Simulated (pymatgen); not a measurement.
# AlCl₃: X-ray and neutron lines compared

AlCl₃, monoclinic, space group C2/m (No. 12); a = 5.914 Å, b = 10.234 Å, c = 6.148 Å and β = 108.2°. Both patterns were computed from this one structure by kinematic theory, for Mo Kα radiation (0.7107 Å) and neutrons of 1.909 Å (nuclear scattering alone). The axis d doesn’t depend on the wavelength, so lines of the same planes stand at the same place.

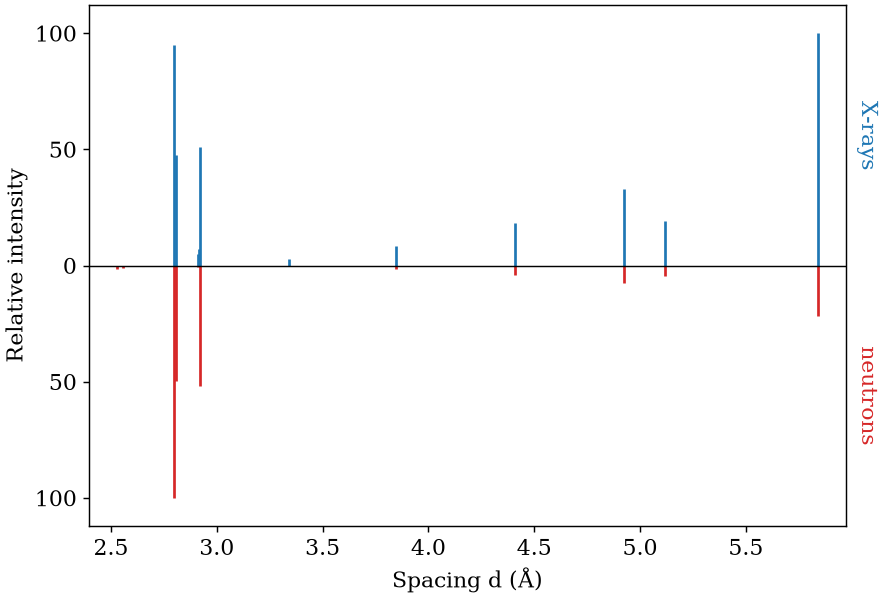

In the range that both cover, (001) (d = 5.839 Å) is the strongest line with X-rays and (131̄) (d = 2.797 Å) with neutrons. (001) goes from 100 % with X-rays to 22 % with neutrons. X-rays scatter from electrons, so Cl with 17 of them outweighs Al with 13, and the atoms' scattering falls off towards small d. Neutrons scatter from nuclei, without such a fall-off, and with scattering lengths that have nothing to do with the number of electrons: 9.6 fm for Cl and 3.4 fm for Al. Both patterns are scaled to their strongest line in the range shown; lines under about 0.5 % are missing.

What the underlying runs cost (pymatgen, AlCl3), all on 1 thread of Arm Neoverse V2, shared host:

| run | wall time |
| --- | --- |
| X-ray powder pattern | 1.3 s |
| neutron powder pattern | 1.3 s |
